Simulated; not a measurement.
# Thermal expansion of KI

KI in the cubic space group Fm3̄m; a = 6.821 Å. Computed with LDA phonons in the quasi-harmonic approximation.

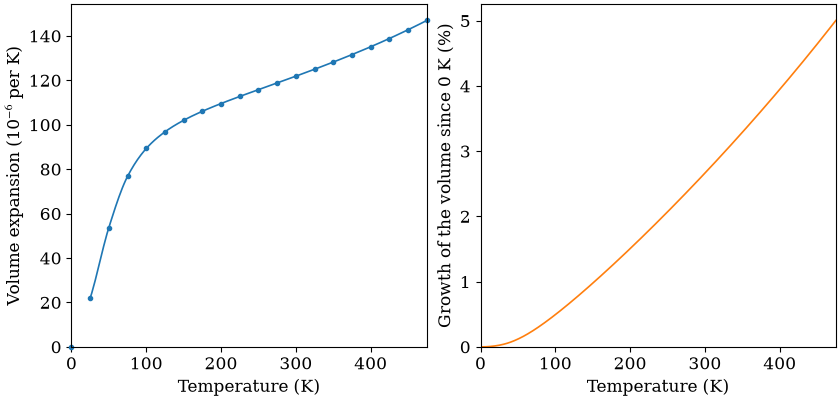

At 300 K the volume grows by 121.9 × 10⁻⁶ per kelvin, which is 40.6 × 10⁻⁶ for a length. From 0 to 475 K the volume grows by 5.00 % in all. These are quasi-harmonic values: phonons at several volumes, no other anharmonic effects.

Measured cost of this study's runs, whether or not they are used above (unnamed code, LDA, spin-orbit, KI, 2 atoms, k-mesh 8×8×8), all on 4 threads of Arm Neoverse V1, shared host:

| run | cutoff | q-mesh | wall time |
| --- | --- | --- | --- |
| cell relaxation | 420 eV | – | 24 s |
| DFPT phonons and thermal expansion | 487.2 eV | 2×2×2 | 20 min |
